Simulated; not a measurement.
H$_{2}$: geometry relaxation

- system: H$_{2}$
- method: RKS PBE0-D4/def2-TZVP

Figures and captions count atoms from 1; the log counts them from 0 in places.

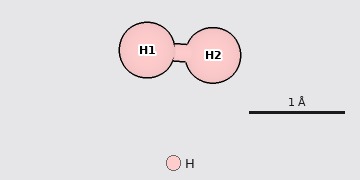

Figure 1. The structure as given in the input (ball-and-stick view, seen at a tilt; atoms are numbered from 1 in the order of the input). Bond lengths as drawn: H–H 0.75 Å.

Key numbers:

| quantity | value |
| --- | --- |
| outcome | converged |
| total energy | −31.7903 eV |
| mean-field energy | −31.7887 eV |
| dispersion energy | −0.0016 eV |
| SCF solution under orbital rotations | stable |
| largest force (length of the vector) at the end | 0.002 eV/Å |
| dipole moment | 0.00 D |
| hardware | 4 CPU threads, shared host |
| peak memory | 0.7 GiB |

Input:
```yaml
crystal:
  periodic: [false, false, false]
  atoms:
    - {symbol: H, position_ang: [1.065136, -3.157786, -0.377216]}
    - {symbol: H, position_ang: [0.644681, -2.554510, -0.238657]}
basis:
  gaussian: {orbitals: def2-TZVP}
hamiltonian: {xc: pbe0, dispersion: d4}
relax: {f_tol: 0.005, max_steps: 200}
```

Run as:
```bash
dft run in.yaml --threads 4 --pin off --events-out ev --progress --plain --max-ram 66560MiB --backend cpu
```

The program's output:
```
Functional definition: PBE0
  name "PBE0"
  cite "Adamo & Barone, J. Chem. Phys. 110, 6158 (1999) doi:10.1063/1.478522"
  cite "Perdew, Burke & Ernzerhof, Phys. Rev. Lett. 77, 3865 (1996) doi:10.1103/PhysRevLett.77.3865"
  parent pbe
  parameter a = 0.25
  parameter kappa = 0.804
  parameter beta = 0.06672455060314922
  exchange = (1 - a)*pbe_x(kappa = kappa, mu = beta*pi^2/3) + a*exact_x
  correlation = pbe_c(beta = beta)
88 factors; their error is unknown
mean field evaluation 1: about -31.7048 eV, gradient 5.0e0 eV
mean field evaluation 2: about -31.7887 eV, gradient 7.3e-1 eV
mean field evaluation 4: about -31.7886 eV, gradient 6.0e-2 eV
mean field evaluation 8: about -31.7886 eV, gradient 1.7e-5 eV
mean field -31.78856790 eV, -1.1682083233 hartree, gradient 1.7e-5 eV, S^2 0.000000; 0 other end points of the search recorded, 0 dependent functions left out
the calculation of the forces begins
reference -31.78858378 eV, -1.1682089067 hartree; 1, 1 occupied and 11, 11 virtual orbitals, 88 factors
relax step   1: F+E_penalty+E_count = -31.79017519 eV  Δ(F+E_penalty+E_count) = +0.000e0 eV  max|allowed force component| = 6.256e-2 eV/Å  Δτ_max = 0.0000 Å  (15 SCF iters, accepted)
these checks for a lower state are left out or cut short: starts, cluster_reference, orbital_swaps, neighbouring_geometries, increment
88 factors; their error is unknown
mean field evaluation 16: about -31.7887 eV, gradient 8.7e-6 eV
mean field -31.78865270 eV, -1.1682114397 hartree, gradient 8.7e-6 eV, S^2 0.000000; 0 other end points of the search recorded, 0 dependent functions left out
the calculation of the forces begins
reference -31.78866857 eV, -1.1682120226 hartree; 1, 1 occupied and 11, 11 virtual orbitals, 88 factors
relax step   2: F+E_penalty+E_count = -31.79025926 eV  Δ(F+E_penalty+E_count) = -8.407e-5 eV  max|allowed force component| = 1.383e-3 eV/Å  Δτ_max = 0.0011 Å  (14 SCF iters, accepted)
88 factors; their error is unknown
mean field -31.78865270 eV, -1.1682114397 hartree, gradient 8.8e-6 eV, S^2 0.000000; 1 other end points of the search recorded, 0 dependent functions left out
the calculation of the forces begins
reference -31.78866857 eV, -1.1682120226 hartree; 1, 1 occupied and 11, 11 virtual orbitals, 88 factors
Total energy: -31.79027512 eV, -1.1682710624 hartree
Atom 0 at     1.064542    -3.156933    -0.377020 Å, force    -0.000964     0.001383     0.000318 eV/Å
Atom 1 at     0.645275    -2.555363    -0.238853 Å, force     0.000964    -0.001383    -0.000318 eV/Å
Dipole moment:    -0.000000     0.000000     0.000000 e Å
```

Trajectory as extended XYZ (Å, eV, eV/Å), 2 frames, from step=1 to step=2:
```
2
Properties=species:S:1:pos:R:3:forces:R:3 step=1 energy=-31.79018
H     1.0651   -3.1578   -0.3772   -0.0436   0.0626   0.0144
H     0.6447   -2.5545   -0.2387    0.0436  -0.0626  -0.0144
2
Properties=species:S:1:pos:R:3:forces:R:3 step=2 energy=-31.79026
H     1.0645   -3.1569   -0.3770   -0.0010   0.0014   0.0003
H     0.6453   -2.5554   -0.2389    0.0010  -0.0014  -0.0003
```

Cost: the PBE0-D4/def2-TZVP relaxation behind this (2 atoms in its input) needed 0.15 s on 4 threads of AMD EPYC 7R13. The machine was shared with other jobs. The program was a development build.
